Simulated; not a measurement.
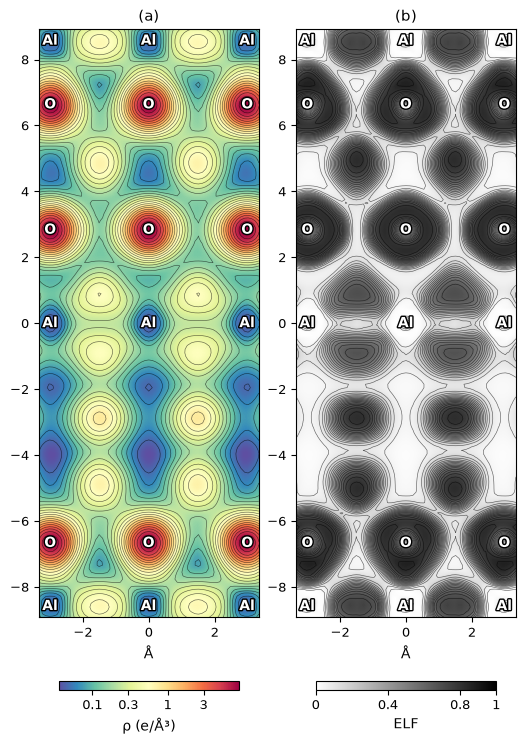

Al₂O₃. (a) valence pseudo-density; (b) ELF on the (100) plane of the conventional cell.

Space group R3m; a structure from a database of computed crystals, not necessarily the ambient phase; PAW files of the earlier set (soft_1).

All numbers below come from DFT LDA, scalar-relativistic, plane waves, PAW.

Core electrons are frozen (PAW), and the valence fields are smoothed inside the atomic spheres.

Question: What does the map show?

Answer:
- The section cuts through Al and O sites.
- Atoms just off the plane (Al, 0.9 Å away and O, 0.9 Å away) can leave unmarked features too.
- Al–O (1.91 Å): ρ is about 0.59 e/Å³ halfway; the ELF peaks at about 0.85 in the valence shell of O, 0.7 Å from its nucleus, and is about 0.80 at the midpoint.
- Al–O (1.94 Å): ρ at the midpoint is about 0.56 e/Å³; the ELF peaks at about 0.85 in the valence shell of O, 0.7 Å from its nucleus, and is about 0.80 at the midpoint.
- Between the atoms the lowest density in this plane is 0.04 e/Å³.

Question: Does the calculation make it a metal, or give it a gap?

Answer: It is gapped, with a Kohn–Sham gap of 4.4 eV on the k-point mesh (the band edges may lie off the mesh, which would make the gap smaller).

The LDA single point behind this (5 atoms in its input) took 24 s on one thread of Arm Neoverse N1, with a peak memory of 0.35 GiB. The command was `dft run input.yaml --threads 1 --pin off --max-ram 2048MiB --backend cpu --events-out ev --progress --plain --runs-dir out`. The host was shared, and the program was a development build.
